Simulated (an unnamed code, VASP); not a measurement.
# Cross-check of Fe2As between VASP and the unnamed code

One calculation is typed for both programs; each brings its own data sets and cutoff. How far apart do they land? The cell is taken from a series of runs on this material, whose earlier steps may have relaxed or scaled it; both programs get it as it stands.

Main program and level: unnamed code; plane waves, with VASP 6.6.1 beside it; single point at PBEsol, single point at PBE and single point at LDA.

### Step 1. The structure

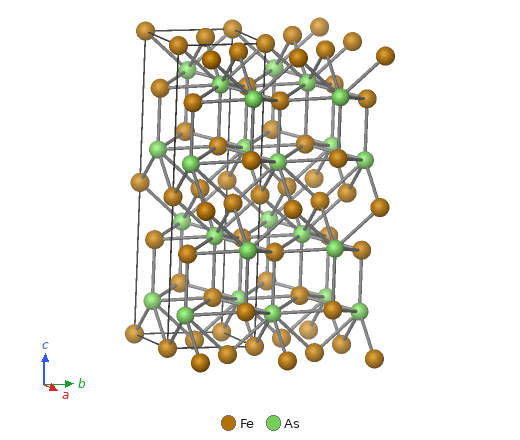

Start, viewed slightly off an axis; iron orange, arsenic green. 2×2×1 cells are drawn. Some periodic images of atoms are drawn too.

As a file:

```cif
data_structure
_symmetry_space_group_name_H-M 'P 1'
_symmetry_Int_Tables_number 1
_cell_length_a 3.6270
_cell_length_b 3.6270
_cell_length_c 11.9460
_cell_angle_alpha 90.000
_cell_angle_beta 90.000
_cell_angle_gamma 90.000
_cell_volume 157.15
loop_
_atom_site_label
_atom_site_type_symbol
_atom_site_fract_x
_atom_site_fract_y
_atom_site_fract_z
_atom_site_occupancy
Fe1 Fe 0.00000 0.00000 0.00000 1
Fe2 Fe 0.00000 0.00000 0.50000 1
Fe3 Fe 0.50000 0.50000 0.00000 1
Fe4 Fe 0.50000 0.50000 0.50000 1
Fe5 Fe 0.00000 0.50000 0.16500 1
Fe6 Fe 0.00000 0.50000 0.66500 1
Fe7 Fe 0.50000 0.00000 0.33500 1
Fe8 Fe 0.50000 0.00000 0.83500 1
As9 As 0.00000 0.50000 0.36750 1
As10 As 0.00000 0.50000 0.86750 1
As11 As 0.50000 0.00000 0.13250 1
As12 As 0.50000 0.00000 0.63250 1
```

### Step 2. The unnamed code: single point, PBEsol

The unnamed code runs on its default PAW (the set named soft_2) files.

With cell and atoms fixed, the geometry can't cause a difference; cores, projectors, grids and the points listed under the comparison can.

File input.yaml:

```yaml
crystal:
  lattice:
    - [3.627, 0.0, 0.0]
    - [0.0, 3.627, 0.0]
    - [0.0, 0.0, 11.946]
  atoms:
    - { symbol: Fe, position: [0.0, 0.0, 0.0], spin: 2.8 }
    - { symbol: Fe, position: [0.0, 0.0, 0.5], spin: -2.8 }
    - { symbol: Fe, position: [0.5, 0.5, 0.0], spin: 2.8 }
    - { symbol: Fe, position: [0.5, 0.5, 0.5], spin: -2.8 }
    - { symbol: Fe, position: [0.0, 0.5, 0.165], spin: -2.8 }
    - { symbol: Fe, position: [0.0, 0.5, 0.665], spin: 2.8 }
    - { symbol: Fe, position: [0.5, 0.0, 0.335], spin: 2.8 }
    - { symbol: Fe, position: [0.5, 0.0, 0.835], spin: -2.8 }
    - { symbol: As, position: [0.0, 0.5, 0.3675] }
    - { symbol: As, position: [0.0, 0.5, 0.8675] }
    - { symbol: As, position: [0.5, 0.0, 0.1325] }
    - { symbol: As, position: [0.5, 0.0, 0.6325] }
magnetization:
  spin_polarized: true
kpoints:
  mp_grid: { grid: [12, 12, 4] }
hamiltonian:
  xc: pbesol
scf:
  occupations: { method: fermi_dirac, width: 0.1 }
  lower_state_search: "off"
checkpoint:
  write: ground.run
  compress: false
  write_wavefunctions: false
  write_every: 100000
```

On the command line:

```sh
$ dft run input.yaml --threads 8 --pin off --max-ram 15360MiB --backend cpu --events-out ev --progress --plain --runs-dir out
```

Numbers of over 12 decimals in the logs are rounded to 6 here.

The log of the run:

```text
Engine: dft, aarch64-unknown-linux-gnu
Pseudopotentials: kind: paw
Pseudopotential: Fe, paw, valence charge 16, recommended cutoff 420 eV (normal), Fe.paw
Pseudopotential: As, paw, valence charge 15, recommended cutoff 420 eV (normal), As.paw
Functional definition: PBEsol
  exchange = pbesol_x
  correlation = pbesol_c
Crystal: 12 atoms, lattice volume = 157.151 Å³
Basis set: ecut = 420 eV, 3063 PW (Γ)
Bands: 127, of which v1, the nominal top of the filled ones, is band 94 counted from 1 (93 counted from 0)
Symmetry: 16 space group operations
Space group: P4/nmm (ITA 129), of the structure as read, at distance tolerance 5.4e-5 Å
Magnetic group: BNS 129.420 (UNI 1080), of the structure as read, at distance tolerance 5.4e-5 Å
k-points: 84 of 576
Non-local potential: Fe, projectors of the file, l = 0: 3, l = 1: 2, l = 2: 3, l = 3: 1
Non-local potential: As, projectors of the file, l = 0: 2, l = 1: 2, l = 2: 3, l = 3: 1
PAW form: soft (Blöchl's): semilocal exchange-correlation on the pseudo side does not see the compensation charge
PAW frozen core: Fe, regenerated for the run's functional, and the local potential with it (the file was generated under x = pbe(κ = 0.804, μ = 0.219515), c = pbe(β = 0.066725))
PAW frozen core: As, regenerated for the run's functional, and the local potential with it (the file was generated under x = pbe(κ = 0.804, μ = 0.219515), c = pbe(β = 0.066725))
PAW one-centre angular grid: Fe, 590 points (default); XC on 64 Gauss nodes
PAW one-centre angular grid: As, 590 points (default); XC on 64 Gauss nodes
Initial density: superposition of atomic densities (chi_scale 0.1, normalization cell)
Starting moments: Σ|m| = 22.4 μB on 8 of 12 sites
Starting magnetic order: antiferromagnet; a translation exchanges its spin sublattices: spin-degenerate at every k-point
Initial wavefunctions: pseudopotential atomic-orbital guess
Functional: x = pbesol(κ = 0.804, μ = 0.123457), c = pbesol(β = 0.046)
SCF iter   1: F=—  HF=-54844.785916 eV  |F-HF|=—  |Δ(HF+E_count)|=         —  Δρ=9.17e-2 (↑9.17e-2 ↓9.17e-2)  dr2=4.99e1  dr2_m=7.15e0  M=0.000 μB ∫|m|=17.775 μB  β_m=0.30  ethr=3.10e-3  ⟨swp⟩=5.0  Hψ=34669  notcnv=0  defer=376
preconditioner: auto → Kerker (q_TF=auto, 2.811 Å⁻¹)  [metal: Δε(μ)=0.002 eV  Ē_g=8.716 eV  σ=0.100 eV  W_gap=0.01  n_scr=66 (ndim 8)  ℏωp=27.1 eV  f_vac=0.000  D(μ)=16.43/eV (n_scr^D=228)]
spin=Collinear: Kerker preconditioning applied to the charge; magnetization (m = ρ↑ − ρ↓) channel mixes plain (no charge-response kernel on spin).
SCF iter   2: F=—  HF=-54847.678386 eV  |F-HF|=—  |Δ(HF+E_count)|=    2.89e0  Δρ=1.48e-1 (↑1.48e-1 ↓1.48e-1)  dr2=1.10e2  dr2_m=7.62e0  M=0.000 μB ∫|m|=14.594 μB  β_m=0.30  ethr=3.10e-3  ⟨swp⟩=3.0  Hψ=21211  notcnv=0  defer=1176
SCF iter   3: F=—  HF=-54844.031984 eV  |F-HF|=—  |Δ(HF+E_count)|=    3.65e0  Δρ=5.35e-2 (↑5.35e-2 ↓5.35e-2)  dr2=1.79e1  dr2_m=2.55e0  M=0.000 μB ∫|m|=16.777 μB  β_m=0.30  ethr=3.10e-3  ⟨swp⟩=3.1  Hψ=15417  notcnv=0  defer=1179
SCF iter   4: F=—  HF=-54843.161666 eV  |F-HF|=—  |Δ(HF+E_count)|=   8.70e-1  Δρ=2.64e-2 (↑2.64e-2 ↓2.64e-2)  dr2=1.52e0  dr2_m=9.14e-1  M=0.000 μB ∫|m|=16.425 μB  β_m=0.30  ethr=3.10e-3  ⟨swp⟩=2.0  Hψ=13306  notcnv=0  defer=1165
SCF iter   5: F=—  HF=-54843.066489 eV  |F-HF|=—  |Δ(HF+E_count)|=   9.52e-2  Δρ=2.01e-2 (↑2.01e-2 ↓2.01e-2)  dr2=2.97e-1  dr2_m=5.04e-1  M=0.000 μB ∫|m|=16.135 μB  β_m=0.30  ethr=8.11e-4  ⟨swp⟩=2.1  Hψ=14279  notcnv=0  defer=1161
SCF iter   6: F=—  HF=-54843.106714 eV  |F-HF|=—  |Δ(HF+E_count)|=   4.02e-2  Δρ=2.12e-2 (↑2.12e-2 ↓2.12e-2)  dr2=4.84e-1  dr2_m=5.71e-1  M=0.000 μB ∫|m|=16.030 μB  β_m=0.30  ethr=1.58e-4  ⟨swp⟩=2.0  Hψ=12792  notcnv=0  defer=1152
SCF iter   7: F=—  HF=-54843.158557 eV  |F-HF|=—  |Δ(HF+E_count)|=   5.18e-2  Δρ=1.82e-2 (↑1.82e-2 ↓1.82e-2)  dr2=3.13e-2  dr2_m=4.70e-1  M=0.000 μB ∫|m|=15.694 μB  β_m=0.30  ethr=1.58e-4  ⟨swp⟩=2.0  Hψ=10774  notcnv=0  defer=1143
SCF iter   8: F=—  HF=-54843.212153 eV  |F-HF|=—  |Δ(HF+E_count)|=   5.36e-2  Δρ=1.81e-2 (↑1.81e-2 ↓1.81e-2)  dr2=9.41e-2  dr2_m=4.54e-1  M=0.000 μB ∫|m|=15.464 μB  β_m=0.30  ethr=1.66e-5  ⟨swp⟩=2.1  Hψ=12662  notcnv=0  defer=1143
SCF iter   9: F=—  HF=-54843.258947 eV  |F-HF|=—  |Δ(HF+E_count)|=   4.68e-2  Δρ=1.62e-2 (↑1.62e-2 ↓1.62e-2)  dr2=8.11e-2  dr2_m=3.64e-1  M=0.000 μB ∫|m|=15.143 μB  β_m=0.30  ethr=1.66e-5  ⟨swp⟩=2.0  Hψ=12060  notcnv=0  defer=1143
SCF iter  10: F=—  HF=-54843.296515 eV  |F-HF|=—  |Δ(HF+E_count)|=   3.76e-2  Δρ=1.62e-2 (↑1.62e-2 ↓1.62e-2)  dr2=8.69e-3  dr2_m=3.76e-1  M=0.000 μB ∫|m|=14.949 μB  β_m=0.30  ethr=1.66e-5  ⟨swp⟩=1.7  Hψ=11710  notcnv=0  defer=1143
SCF iter  11: F=—  HF=-54843.337443 eV  |F-HF|=—  |Δ(HF+E_count)|=   4.09e-2  Δρ=1.44e-2 (↑1.44e-2 ↓1.44e-2)  dr2=1.21e-1  dr2_m=2.82e-1  M=0.000 μB ∫|m|=14.688 μB  β_m=0.30  ethr=4.62e-6  ⟨swp⟩=2.1  Hψ=16531  notcnv=0  defer=1145
[...]
SCF iter  59: F=—  HF=-54843.672851 eV  |F-HF|=—  |Δ(HF+E_count)|=   5.81e-2  Δρ=8.40e-3 (↑8.40e-3 ↓8.40e-3)  dr2=1.53e-1  dr2_m=7.17e-2  M=0.000 μB ∫|m|=11.240 μB  ethr=5.32e-7  ⟨swp⟩=1.7  Hψ=32709  notcnv=0
Mixer restart at iter 59: flushing history
iteration 59: the SCF's residuals had fallen too slowly under its mixing. It goes on by minimising its free energy, and can end on another state than longer mixing would; under `scf.algorithm: density_mixing` no SCF does so, but by `scf.convergence.dm_fallback`
SCF iter  60: F=—  HF=-54843.705295 eV  |F-HF|=—  |Δ(HF+E_count)|=   3.24e-2  Δρ=8.81e-3 (↑8.81e-3 ↓8.81e-3)  dr2=1.75e-2  dr2_m=1.09e-1  M=0.000 μB ∫|m|=10.918 μB  ethr=5.32e-7  ⟨swp⟩=7.2  Hψ=86041  notcnv=0
SCF iter  61: F=—  HF=-54844.202442 eV  |F-HF|=—  |Δ(HF+E_count)|=   4.97e-1  Δρ=4.86e-3 (↑4.86e-3 ↓4.86e-3)  dr2=8.34e-3  dr2_m=3.28e-2  M=0.000 μB ∫|m|=14.771 μB  ethr=5.32e-7  ⟨swp⟩=6.1  Hψ=75380  notcnv=0
SCF iter  62: F=—  HF=-54844.215402 eV  |F-HF|=—  |Δ(HF+E_count)|=   1.30e-2  Δρ=2.74e-3 (↑2.74e-3 ↓2.74e-3)  dr2=4.44e-2  dr2_m=2.22e-3  M=0.000 μB ∫|m|=15.211 μB  ethr=5.32e-7  ⟨swp⟩=5.1  Hψ=59642  notcnv=0
SCF iter  63: F=—  HF=-54844.213938 eV  |F-HF|=—  |Δ(HF+E_count)|=   1.46e-3  Δρ=3.19e-4 (↑3.19e-4 ↓3.19e-4)  dr2=1.56e-4  dr2_m=1.23e-4  M=0.000 μB ∫|m|=15.238 μB  ethr=5.32e-7  ⟨swp⟩=4.1  Hψ=56075  notcnv=0
SCF iter  64: F=—  HF=-54844.213931 eV  |F-HF|=—  |Δ(HF+E_count)|=   7.09e-6  Δρ=2.24e-5 (↑2.24e-5 ↓2.24e-5)  dr2=2.19e-6  dr2_m=1.36e-7  M=0.000 μB ∫|m|=15.262 μB  ethr=8.29e-8  ⟨swp⟩=3.5  Hψ=33675  notcnv=0
SCF iter  65: F=-54844.213930 eV  HF=-54844.213930 eV  |F-HF|=2.86e-8  |Δ(HF+E_count)|=   2.78e-7  Δρ=4.17e-6 (↑4.17e-6 ↓4.17e-6)  dr2=2.29e-8  dr2_m=2.06e-8  M=0.000 μB ∫|m|=15.263 μB  ethr=5.32e-11  ⟨swp⟩=3.5  Hψ=32326  notcnv=0
SCF iter  66: F=-54844.213930 eV  HF=-54844.213930 eV  |F-HF|=2.90e-8  |Δ(HF+E_count)|=  2.18e-11  Δρ=4.17e-6 (↑4.17e-6 ↓4.17e-6)  dr2=2.30e-8  dr2_m=2.05e-8  M=0.000 μB ∫|m|=15.263 μB  ethr=1.22e-11  ⟨swp⟩=1.8  Hψ=33541  notcnv=0
SCF 1 converged in 66 iterations: F = -54844.213930 eV  dr2 = 2.30e-8
  greatest PAW one-centre occupation: 1.003 electrons in one spin orbital (limit 2), on the Fe atom at site 7 (counted from 0), in its partial waves of l = 1
SCF converged after 66 iterations
Magnetization: 0.0000 μB (94.0000 up, 94.0000 down)
Absolute magnetization: 15.2709 μB (∫|ρ↑−ρ↓|, with the PAW one-centre terms)
Spin contamination: 6.3827 ħ² per cell (⟨S²⟩ above its minimum at these occupations)
Per-site moments (μB) at R_I (Å): [(-1.322339, 0.992933), (1.322339, 0.992933), (-1.322339, 0.992933), (1.322339, 0.992933), (-2.243442, 0.9978643125), (2.243442, 0.997864), (2.243442, 0.997864), (-2.243442, 0.997864), (-0.027625, 0.992933), (0.027625, 0.992933), (0.027625, 0.992933), (-0.027625, 0.992933)]
Free energy (F): -54844.213930 eV
Harris-Foulkes:  -54844.213930 eV  (|F-HF|=2.90e-8)
Internal energy: -54843.790587 eV  (E = F + TS)
E sigma→0 (E₀):  -54844.002259 eV
Entropy (-TS):   -0.423343 eV (-35.279 meV/atom)
Fermi energy:    17.193448 eV
--- Per-component energies (eV) ---
  E_band       = -2452.073732
  E_kinetic    = 3235.224118
  E_local      = -23781.506275  (includes V_loc(G=0)·N_el)
  E_nonlocal   = -892.625354
  E_hartree    = 11000.568359
  E_xc         = -1252.706638
  E_vxc        = -1530.368066  (∫ρ·V_xc dr)
  E_paw        = -17868.920586  (= ΣΔE_a)
  E_vpaw       = -1483.953583  (= ΣTr[D̂ρ^β])
  E_aug_tail   = 0.006958  (compensation charges beyond the density's cutoff)
  E_ewald      = -25289.130495
  E_core_change = 5.299328  (= ΣΔE_core)
  E_smearing   = -0.423343  (= −TS)
  E_closure    = -0.000000  (closes the sum)
  Σ components = -54844.213930   (vs F -54844.213930, Δ=0.00e0)
--- Band table (eV; the first three rows and the last of 168) ---
  k-point 0 ↑: bands = [... 90 lower, 16.8555, 16.9826, 16.9826, 17.0367, 17.1115, 17.1115, 17.4978, 18.0219, ... 29 higher]
  k-point 1 ↑: bands = [... 90 lower, 16.7397, 16.7397, 16.8561, 17.0363, 17.4210, 17.4210, 17.4978, 18.0217, ... 29 higher]
  k-point 2 ↑: bands = [... 90 lower, 16.5925, 16.5925, 16.8566, 17.0359, 17.4978, 17.7892, 17.7892, 17.8752, ... 29 higher]
  k-point 83 ↓: bands = [... 90 lower, 16.6333, 16.6333, 17.0399, 17.0399, 17.1933, 17.1933, 17.5185, 17.5185, ... 29 higher]
```

It took 8.1 min on 8 threads of Arm Neoverse N1, shared host; peak memory 5.8 GiB.

(Continued in part 2 of 3.)

[Lines on the potential files, build, host, timing and source positions are cut from VASP's logs without a mark.]

[Logs are printed without paths, hosts, clocks, repeated set-up lines and the standing remarks that a program may print on its own settings, such as how far it seeks lower states.]

[Hosts, paths, dates, database ids (printed as entryN), source tags and the programs' standing remarks are cut or masked in the printed files.]
